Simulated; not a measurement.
# A failed many-body run on SrTiO3 (I4/mcm)

What is wrong with this input for SrTiO3 (I4/mcm)?

Main program and level: unnamed code; G0W0 on PBE, plane waves, PAW.

**1. Starting point**

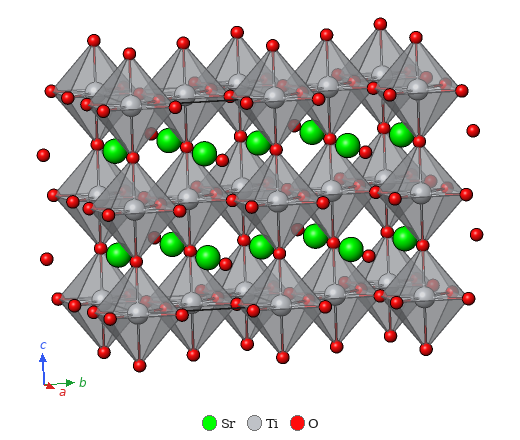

Start, viewed slightly off an axis; strontium green, titanium light grey, oxygen red. 1×2×1 cells are drawn. This picture shows the conventional cell, with its axes. Some periodic images of atoms are drawn too.

Coordinates:

```cif
data_structure
_symmetry_space_group_name_H-M 'P 1'
_symmetry_Int_Tables_number 1
_cell_length_a 5.5118
_cell_length_b 5.5118
_cell_length_c 5.5118
_cell_angle_alpha 120.010
_cell_angle_beta 120.010
_cell_angle_gamma 89.983
_cell_volume 118.39
loop_
_atom_site_label
_atom_site_type_symbol
_atom_site_fract_x
_atom_site_fract_y
_atom_site_fract_z
_atom_site_occupancy
Sr1 Sr 0.75000 0.25000 0.50000 1
Sr2 Sr 0.25000 0.75000 0.50000 1
Ti3 Ti 0.00000 0.00000 0.00000 1
Ti4 Ti 0.50000 0.50000 0.00000 1
O5 O 0.25000 0.25000 0.00000 1
O6 O 0.75000 0.75000 0.00000 1
O7 O 0.74510 0.24510 0.99020 1
O8 O 0.24510 0.25490 0.50000 1
O9 O 0.25490 0.75490 0.00980 1
O10 O 0.75490 0.74510 0.50000 1
```

The cell and positions come from the Crystallography Open Database and are kept as given unless a step says otherwise. The default PAW set here is soft_2. Its files were made with PBE.

**2. First try**

Input file input.yaml:

```yaml
crystal:
  lattice:
    - [-2.7555, 2.7555, 3.898]
    - [2.7555, -2.7555, 3.898]
    - [2.7555, 2.7555, -3.898]
  atoms:
    - { symbol: Sr, position: [0.75, 0.25, 0.5] }
    - { symbol: Sr, position: [0.25, 0.75, 0.5] }
    - { symbol: Ti, position: [0.0, 0.0, 0.0] }
    - { symbol: Ti, position: [0.5, 0.5, 0.0] }
    - { symbol: O, position: [0.25, 0.25, 0.0] }
    - { symbol: O, position: [0.75, 0.75, 0.0] }
    - { symbol: O, position: [0.7451, 0.2451, 0.9902] }
    - { symbol: O, position: [0.2451, 0.2549, 0.5] }
    - { symbol: O, position: [0.2549, 0.7549, 0.0098] }
    - { symbol: O, position: [0.7549, 0.7451, 0.5] }
kpoints:
  mp_grid: { grid: [2, 2, 2] }
hamiltonian:
  xc: pbe
scf:
  occupations: { method: fixed }
gw:
  n_empty_bands: 192
  ecut_chi: 80
  qp_bands: [v3, c3]
  qp_kpoints: band_edges
  screening: { model: contour_deformation }
```

Launch:

```console
> dft run input.yaml --threads 3 --pin off --max-ram 92160MiB --backend cuda --events-out ev --progress --plain --runs-dir out --devices 1 --max-vram 13GiB
```

Numbers of over 12 decimals in the logs are rounded to 6 here.

The log of the run:

```text
GPUs: using 1 of 1 available (devices: 1).
Engine: dft, x86_64-unknown-linux-gnu
Pseudopotentials: kind: paw
Pseudopotential: Sr, paw, valence charge 10, recommended cutoff 420 eV (normal), Sr.paw
Pseudopotential: Ti, paw, valence charge 12, recommended cutoff 420 eV (normal), Ti.paw
Pseudopotential: O, paw, valence charge 6, recommended cutoff 420 eV (normal), O.paw
Functional definition: PBE
  parameter kappa = 0.804
  parameter beta = 0.066725
  exchange = pbe_x(kappa = kappa, mu = beta*pi^2/3)
  correlation = pbe_c(beta = beta)
concurrent solve slots: 2 of 3 are kept, ahead of what memory takes: no pass of the eigensolver takes more rounds on 2
device memory: the entry about to start is reckoned to put 1.9 GiB on a device that reports 36.0 GiB free (of which the cap on the GPU budget leaves the run 13.0 GiB)
GPU FFT provider: cuFFT
GPU libraries: cuBLAS 13.8.2, cuFFT 12.4.0, cuSOLVER 12.3.4
Crystal: 10 atoms, lattice volume = 118.387 Å³
Basis set: ecut = 420 eV, 2277 PW (Γ)
Bands: 50, of which v1, the nominal top of the filled ones, is band 40 counted from 1 (39 counted from 0)
Symmetry: 16 space group operations
Space group: I4/mcm (ITA 140), of the structure as read, at distance tolerance 4.9e-5 Å
k-points: 4 of 8
Non-local potential: Sr, projectors of the file, l = 0: 3, l = 1: 2, l = 2: 2
Non-local potential: Ti, projectors of the file, l = 0: 3, l = 1: 2, l = 2: 3, l = 3: 1
Non-local potential: O, projectors of the file, l = 0: 2, l = 1: 2, l = 2: 1
PAW form: soft (Blöchl's): semilocal exchange-correlation on the pseudo side does not see the compensation charge
PAW one-centre angular grid: Sr, 110 points (default); XC on 64 Gauss nodes
PAW one-centre angular grid: Ti, 590 points (default); XC on 64 Gauss nodes
PAW one-centre angular grid: O, 110 points (default); XC on 64 Gauss nodes
Initial density: superposition of atomic densities (neutral atoms: chi_scale 0, normalization atom), corrected by the library's trained network
Initial wavefunctions: pseudopotential atomic-orbital guess
GPU buffer pool allocated for 64000 grid points (all kernels)
GPU transforms: local potential and band sums: pruned to the plane-wave sphere, on 40×40×40
Functional: x = pbe(κ = 0.804, μ = 0.219515), c = pbe(β = 0.066725)
SCF iter   1: F=—  HF=-15508.565846 eV  |F-HF|=—  |Δ(HF+E_count)|=         —  Δρ=5.40e-3  dr2=3.14e-2  ethr=1.77e-3  ⟨swp⟩=4.5  Hψ=776  notcnv=0  defer=20
preconditioner: auto → Resta (q_TF=auto, 2.556 Å⁻¹)  ε∞=5.7  [insulator: Δε(μ)=1.885 eV  Ē_g=12.201 eV  n_scr=26 (ndim 8)  ℏωp=26.4 eV  f_vac=0.000  ε∞_Penn≈5.7]
SCF iter   2: F=—  HF=-15508.560391 eV  |F-HF|=—  |Δ(HF+E_count)|=   5.45e-3  Δρ=2.57e-3  dr2=4.22e-3  ethr=3.92e-5  ⟨swp⟩=2.8  Hψ=325  notcnv=0  defer=27
SCF iter   3: F=—  HF=-15508.559826 eV  |F-HF|=—  |Δ(HF+E_count)|=   5.65e-4  Δρ=1.04e-3  dr2=5.08e-4  ethr=5.28e-6  ⟨swp⟩=2.2  Hψ=275  notcnv=0  defer=30
SCF iter   4: F=—  HF=-15508.559917 eV  |F-HF|=—  |Δ(HF+E_count)|=   9.05e-5  Δρ=2.18e-4  dr2=4.10e-5  ethr=6.36e-7  ⟨swp⟩=2.5  Hψ=288  notcnv=0  defer=20
SCF iter   5: F=—  HF=-15508.559916 eV  |F-HF|=—  |Δ(HF+E_count)|=   5.47e-7  Δρ=5.80e-5  dr2=3.71e-6  ethr=5.13e-8  ⟨swp⟩=2.8  Hψ=331  notcnv=0  defer=11
SCF iter   6: F=—  HF=-15508.559917 eV  |F-HF|=—  |Δ(HF+E_count)|=   5.34e-7  Δρ=2.28e-5  dr2=4.63e-7  ethr=4.63e-9  ⟨swp⟩=2.0  Hψ=307  notcnv=0  defer=12
SCF iter   7: F=-15508.559917 eV  HF=-15508.559917 eV  |F-HF|=6.00e-8  |Δ(HF+E_count)|=   5.59e-8  Δρ=9.85e-6  dr2=8.33e-8  ethr=1.25e-10  ⟨swp⟩=13.2  Hψ=814  notcnv=0
SCF 1 converged in 7 iterations: F = -15508.559917 eV  dr2 = 8.33e-8
[...]
concurrent solve slots: 2 of 3 are kept, ahead of what memory takes: no pass of the eigensolver takes more rounds on 2
device memory: the entry about to start is reckoned to put 2.3 GiB on a device that reports 34.2 GiB free (of which the cap on the GPU budget leaves the run 13.0 GiB)
NSCF: frozen V_eff on 4 k-points
[...]
concurrent solve slots: 2 of 3 are kept, ahead of what memory takes: no pass of the eigensolver takes more rounds on 2
device memory: the entry about to start is reckoned to put 2.7 GiB on a device that reports 33.3 GiB free (of which the cap on the GPU budget leaves the run 13.0 GiB)
NSCF: frozen V_eff on 4 k-points
G₀W₀ screening: q 1/4
[... further progress lines ...]
device memory: the entry about to start is reckoned to put 0.8 GiB on a device that reports 25.0 GiB free (of which the cap on the GPU budget leaves the run 13.0 GiB)
NSCF: frozen V_eff on 1 k-points
device memory: the entry about to start is reckoned to put 0.8 GiB on a device that reports 25.0 GiB free (of which the cap on the GPU budget leaves the run 13.0 GiB)
NSCF: frozen V_eff on 1 k-points
device memory: the entry about to start is reckoned to put 0.8 GiB on a device that reports 25.0 GiB free (of which the cap on the GPU budget leaves the run 13.0 GiB)
NSCF: frozen V_eff on 1 k-points
SCF converged after 7 iterations
Free energy (F): -15508.559917 eV
Harris-Foulkes:  -15508.559917 eV  (|F-HF|=6.00e-8)
Internal energy: -15508.559917 eV  (E = F + TS)
E sigma→0 (E₀):  -15508.559917 eV
Fermi energy:    10.137860 eV
--- Per-component energies (eV) ---
  E_band       = -401.703470
  E_kinetic    = 2099.691077
  E_local      = -4753.617044  (includes V_loc(G=0)·N_el)
  E_nonlocal   = 696.070114
  E_hartree    = 1665.438775
  E_xc         = -993.893640
  E_vxc        = -1145.775574  (∫ρ·V_xc dr)
  E_paw        = -8427.800843  (= ΣΔE_a)
  E_vpaw       = -628.967457  (= ΣTr[D̂ρ^β])
  E_aug_tail   = 0.015283  (compensation charges beyond the density's cutoff)
  E_ewald      = -5794.463639
  E_smearing   = -0.000000  (= −TS)
  E_closure    = -0.000000  (closes the sum)
  Σ components = -15508.559917   (vs F -15508.559917, Δ=0.00e0)
--- Band table (eV) ---
  k-point 0: bands = [... 36 lower, 9.7929, 10.1317, 10.1379, 10.1379, 11.9270, 11.9270, 11.9276, 14.3820, ... 6 higher]
  k-point 1: bands = [... 36 lower, 8.5710, 9.4112, 9.4115, 10.0508, 12.0904, 13.8764, 13.8771, 13.8813, ... 6 higher]
  k-point 2: bands = [... 36 lower, 9.2241, 9.2241, 9.5112, 9.5112, 13.4328, 13.4328, 13.4875, 13.4875, ... 6 higher]
  k-point 3: bands = [... 36 lower, 8.5668, 9.4135, 9.4135, 10.0497, 12.0919, 13.8593, 13.8593, 13.9038, ... 6 higher]
--- G₀W₀: contour deformation, 6 samples at zero and on the imaginary axis and 1 off it, 8 q-points, 192 empty bands' worth ---
  eigenvalues of the whole cell's RPA ε∞ on this k-mesh (on a slab, of 1 + 4πα/V) = 8.6492, 8.6530, 8.6530; static W/v taken at q = 0 is 0.115583
  bands read: the sum over 232 bands ends inside a degenerate multiplet in 1 slot, whose members it reads at an even weight; the widest, k=0: bands 232 to 233 (counted from 1) at 1/2 each
  gw.qp_kpoints: band_edges: 4 of 4 stored k-points solved, in 1 pass; an edge of the gap read off the rows below is read off those points alone
    ik  band        ε_KS         Σx   Σc(E_QP)       V_xc       Z   E_QP_lin       E_QP  E_QP is
     0    38     10.1317   -26.2284     5.1594   -21.0034  0.7178    10.0661    10.0662  root
     0    39     10.1379   -26.2395     5.1579   -21.0174  0.7178    10.0736    10.0738  root
     0    40     10.1379   -26.2395     5.1579   -21.0174  0.7178    10.0736    10.0738  root
     0    41     11.9270   -12.4289    -6.4840   -20.3211  0.7345    13.3969    13.3352  root
     0    42     11.9270   -12.4289    -6.4840   -20.3211  0.7345    13.3969    13.3352  root
     0    43     11.9276   -12.4229    -6.4904   -20.3220  0.7345    13.3981    13.3363  root
     1    38      9.4112   -26.2835     5.0547   -21.1378  0.7222     9.3200     9.3202  root
     1    39      9.4115   -26.2834     5.0551   -21.1374  0.7222     9.3204     9.3206  root
     1    40     10.0508   -26.0155     5.1137   -20.8292  0.7178     9.9781     9.9782  root
     1    41     12.0904   -12.7441    -6.7085   -20.9126  0.7286    13.6218    13.5505  root
     1    42     13.8764   -14.8957    -6.8295   -23.2333  0.6945    15.4814    15.3844  root
     1    43     13.8771   -14.8905    -6.8299   -23.2283  0.6945    15.4820    15.3851  root
     2    38      9.2241   -25.3040     5.0703   -20.0903  0.7117     9.0802     9.0807  root
     2    39      9.5112   -25.6313     5.2143   -20.2698  0.7119     9.3634     9.3639  root
[...]
3    39      9.4135   -26.2835     5.0552   -21.1376  0.7222     9.3226     9.3228  root
     3    40     10.0497   -26.0167     5.1141   -20.8299  0.7179     9.9769     9.9771  root
     3    41     12.0919   -12.7461    -6.7099   -20.9162  0.7286    13.6233    13.5520  root
     3    42     13.8593   -14.8604    -6.8554   -23.2272  0.6947    15.4679    15.3708  root
     3    43     13.8593   -14.8604    -6.8554   -23.2272  0.6947    15.4679    15.3708  root
```

It took 17 s on 1 × NVIDIA H100 80GB HBM3 (shared by 6 runs) with 3 threads of AMD EPYC 7R13 (Zen 3), shared host; peak memory 1.1 GiB.

Reading the cycles: dr2 is the Hartree energy of the density residual (eV), the measure of convergence; HF is the Harris–Foulkes estimate of the energy, which meets the free energy F at convergence.

**What went wrong?**

The run ended normally, though the input holds a fault or crude settings.

The fault: G0W0 on a mesh far too coarse. So few points can't sample the density or the screening, and the band edges may lie elsewhere in the zone.

It printed a gap of 3.26 eV, which is an artefact of the settings.

**3. A better input**

Now the one-shot GW correction: screening in the RPA, then the self-energy of the levels asked for.

input.yaml: that of step 2 with these lines changed.

```diff
@@ -17,3 +17,3 @@
 kpoints:
-  mp_grid: { grid: [2, 2, 2] }
+  mp_grid: { grid: [4, 4, 4] }
 hamiltonian:
@@ -23,4 +23,4 @@
 gw:
-  n_empty_bands: 192
-  ecut_chi: 80
+  n_empty_bands: 252
+  ecut_chi: 96
   qp_bands: [v3, c3]
```

The log of the run:

```text
GPUs: using 1 of 1 available (devices: 1).
[...]
GPU FFT provider: cuFFT
GPU libraries: cuBLAS 13.8.2, cuFFT 12.4.0, cuSOLVER 12.3.4
Crystal: 10 atoms, lattice volume = 118.387 Å³
Basis set: ecut = 420 eV, 2277 PW (Γ)
Bands: 50, of which v1, the nominal top of the filled ones, is band 40 counted from 1 (39 counted from 0)
[... 1 set-up line as in the run before ...]
[...]
k-points: 13 of 64
[...]
GPU buffer pool allocated for 64000 grid points (all kernels)
[...]
SCF iter   1: F=—  HF=-15508.912014 eV  |F-HF|=—  |Δ(HF+E_count)|=         —  Δρ=1.97e-3  dr2=2.34e-3  ethr=1.77e-3  ⟨swp⟩=4.8  Hψ=2568  notcnv=0  defer=76
[...]
SCF iter   6: F=-15508.913692 eV  HF=-15508.913692 eV  |F-HF|=5.10e-9  |Δ(HF+E_count)|=   5.23e-7  Δρ=7.84e-6  dr2=7.86e-8  ethr=1.25e-10  ⟨swp⟩=11.5  Hψ=3348  notcnv=0
SCF 1 converged in 6 iterations: F = -15508.913692 eV  dr2 = 7.86e-8
[...]
0    38     10.0677   -26.0682     4.8671   -21.0074  0.7237     9.8734     9.8741  root
     0    39     10.0738   -26.0792     4.8655   -21.0213  0.7237     9.8807     9.8814  root
     0    40     10.0738   -26.0792     4.8655   -21.0213  0.7237     9.8807     9.8814  root
     0    41     11.9745   -12.6542    -6.2768   -20.2870  0.7432    13.3690    13.3305  root
     0    42     11.9745   -12.6542    -6.2768   -20.2870  0.7432    13.3690    13.3305  root
     0    43     11.9752   -12.6496    -6.2818   -20.2883  0.7432    13.3707    13.3321  root
     1    38      9.4918   -26.1139     4.6367   -21.2811  0.7307     9.2949     9.2957  root
     1    39      9.4919   -26.1151     4.6368   -21.2823  0.7307     9.2952     9.2959  root
[...]
12    40      9.9871   -25.9020     4.8608   -20.8370  0.7231     9.7821     9.7829  root
    12    41     12.1427   -12.9723    -6.5146   -20.8926  0.7366    13.5928    13.5483  root
    12    42     13.8930   -14.8422    -6.9167   -23.2092  0.6961    15.4158    15.3434  root
    12    43     13.8930   -14.8422    -6.9167   -23.2092  0.6961    15.4158    15.3434  root
[key lines of the parts left out:]
SCF converged after 6 iterations
Free energy (F): -15508.913692 eV
Fermi energy:    10.073781 eV
```

It took 45 s on 1 × NVIDIA H100 80GB HBM3 (shared by 6 runs) with 3 threads; peak memory 1.4 GiB.

This step gave:

| Item | Value |
| --- | --- |
| bands summed | 292 |
| RPA ε∞ on this mesh (eigenvalues) | 6.209, 6.209, 6.210 |
| plane waves in the screening matrix | 259 |
| q-points in the mesh | 64 |
| G0W0 gap on the mesh | 3.449 eV |
| k of the valence top | 0, 0, 0 |
| k of the conduction bottom | 0, 0, 0 |
| starting gap on the mesh | 1.901 eV |
| Z at the valence top | 0.7237 |
| Z at the conduction bottom | 0.7432 |
| least direct G0W0 gap on the computed points | 3.449 eV |

The gap on the mesh goes from 1.90 eV to 3.45 eV, a correction of +1.55 eV. Between the two edge states, bare exchange in place of the xc potential would open the gap by 12.69 eV, and correlation takes back 11.14 eV.

**4. Results**

| Property | Result |
| --- | --- |
| first try | converged after 17 s |
| better run | G0W0 gap on the mesh 3.45 eV (4×4×4 mesh, 252 empty bands, screening to 96 eV) |

In words: The second run differs in: mesh, empty bands and screening cutoff (eV). Bands and cutoff are finite, so the gap is not at the basis limit. The miss can reach some tenths of an eV and take either sign; the mesh is an error of its own. The many-body steps are scalar-relativistic: spin-orbit coupling is not in them.

[Paths, hosts, dates, memory and timing lines, banners, echoed tables and standing remarks are left out of the program output.]

[Logs are printed without paths, hosts, clocks, repeated set-up lines and the standing remarks that a program may print on its own settings, such as how far it seeks lower states.]

[Runs of the session that timed out or met a known fault of the program may be left out.]

[Cells called generated may have been cut or substituted from an entry of the Crystallography Open Database or the Materials Project.]

[Hosts, paths, dates, database ids (printed as entryN), source tags and the programs' standing remarks are cut or masked in the printed files.]
